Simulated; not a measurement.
## Run report: SiH4Se, single-point calculation

- system: SiH4Se
- method: RKS PBE0-D4/def2-TZVPP

The geometry comes from this level: PBE0-D4/def2-TZVP.

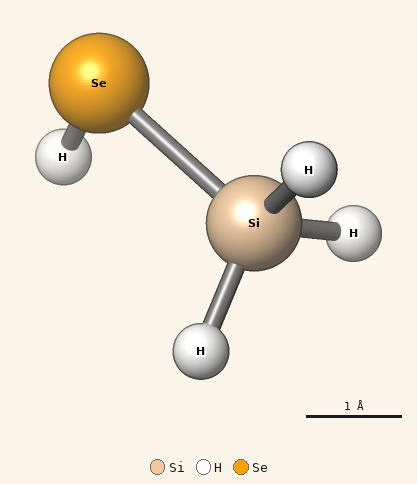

Fig. 1: The structure (ball-and-stick view, seen at a tilt). Bond lengths as drawn: H–Se 1.47 Å, H–Si 1.48 Å and Se–Si 2.28 Å.

### Input file
```yaml
crystal:
  periodic: [false, false, false]
  atoms:
    - {symbol: Si, position_ang: [-1.107579, 0.043701, -0.228445]}
    - {symbol: H, position_ang: [-1.355214, -1.116816, -1.117477]}
    - {symbol: H, position_ang: [-2.372643, 0.460360, 0.426301]}
    - {symbol: H, position_ang: [-0.571546, 1.181349, -1.016555]}
    - {symbol: Se, position_ang: [0.412878, -0.706075, 1.294770]}
    - {symbol: H, position_ang: [0.461731, 0.582073, 1.999662]}
basis:
  gaussian: {orbitals: def2-TZVPP}
hamiltonian: {xc: pbe0, dispersion: d4}
output: {orbitals: {seedname: orbitals}}
```

Launch command:
```bash
dft run in.yaml --threads 4 --pin off --events-out ev --progress --plain --max-ram 9574MiB
```

### The program's output
```
Functional definition: PBE0
  name "PBE0"
  cite "Adamo & Barone, J. Chem. Phys. 110, 6158 (1999) doi:10.1063/1.478522"
  cite "Perdew, Burke & Ernzerhof, Phys. Rev. Lett. 77, 3865 (1996) doi:10.1103/PhysRevLett.77.3865"
  parent pbe
  parameter a = 0.25
  parameter kappa = 0.804
  parameter beta = 0.06672455060314922
  exchange = (1 - a)*pbe_x(kappa = kappa, mu = beta*pi^2/3) + a*exact_x
  correlation = pbe_c(beta = beta)
939 factors; their error is unknown
mean field evaluation 1: about -73281.2530 eV, gradient 1.1e1 eV
mean field evaluation 2: about -73281.5106 eV, gradient 5.2e0 eV
mean field evaluation 4: about -73281.5965 eV, gradient 2.8e-1 eV
mean field evaluation 8: about -73281.5959 eV, gradient 1.8e-2 eV
mean field evaluation 16: about -73282.0259 eV, gradient 1.3e-5 eV
mean field -73282.02587665 eV, -2693.0647786256 hartree, gradient 1.3e-5 eV, S^2 0.000000; 0 other end points of the search recorded, 0 dependent functions left out
reference -73282.02590391 eV, -2693.0647796276 hartree; 26, 26 occupied and 120, 120 virtual orbitals, 939 factors
Total energy: -73282.11263078 eV, -2693.0679667812 hartree
```

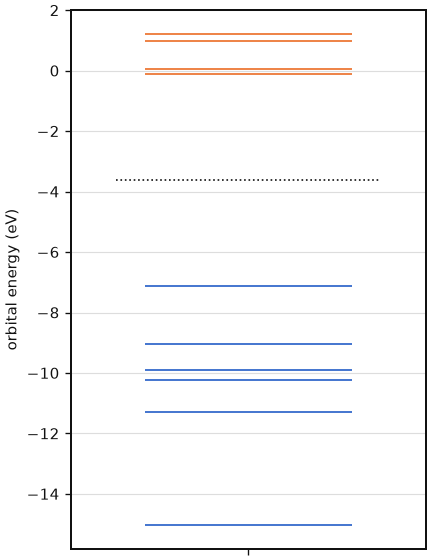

Fig. 2: Orbital energies near the frontier; the dotted line parts filled from empty levels, and levels within 0.02 eV of each other stand side by side. Highest filled −7.11 eV, lowest empty −0.11 eV, 7.00 eV apart.

### Key numbers

| quantity | value |
| --- | --- |
| outcome | converged |
| total energy | −73282.1126 eV |
| mean-field energy | −73282.0259 eV |
| dispersion energy | −0.0867 eV |
| SCF solution under orbital rotations | stable |
| HOMO | −7.11 eV |
| LUMO | −0.11 eV |
| hardware | 4 threads of AMD EPYC, 180 GiB of memory available, shared host |
| wall time | 3.5 s (CPU time 8.5 s) |
| peak memory | 0.45 GiB |
